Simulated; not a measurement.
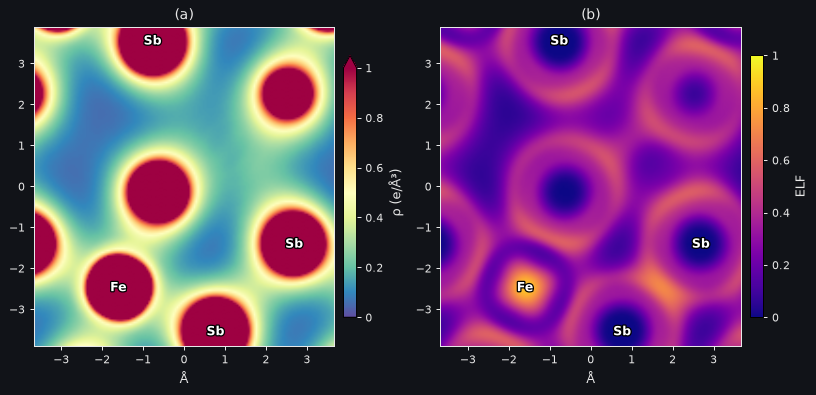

FeSb₂. (a) valence electron density; (b) electron localisation function on the (111) plane of the conventional cell.

Space group Pnnm; not relaxed (largest force 0.3 eV/Å); computed pressure about −5 GPa in this cell; the program warned that a starting moment wasn't kept; spin-polarised, but the moments vanished.

Level of theory: Kohn-Sham DFT of a periodic cell, PBEsol, built-in PAW.

Core electrons are frozen (PAW), and the valence fields are smoothed inside the atomic spheres.

Q: What do the fields say about this system?

A:
- The plane passes through Sb and Fe nuclei.
- Atoms just off the plane (Sb, 0.3 Å away) can leave unmarked features too.
- Fe–Sb (2.59 Å): ρ is about 0.4 e/Å³ halfway; the ELF is about 0.50 at the midpoint.
- Sb–Sb (2.88 Å): ρ at the midpoint is about 0.37 e/Å³; the ELF peaks at about 0.70 between the atoms.
- Between the atoms the lowest density in this plane is 0.06 e/Å³.
- The features right at Fe lie inside the PAW spheres, where the map follows smoothed inner orbitals and isn't to be read closely.

Timing: the PBEsol band structure behind this (6 atoms in its input) took 49 s (wall time) on 2 threads of AMD EPYC 9R45 (Zen 5), with a peak memory of 1.9 GiB. Command: `dft run input.yaml --threads 2 --pin off --max-ram 5632MiB --backend cpu --events-out ev --progress --plain --runs-dir out`. The host was shared, and the program was a development build.
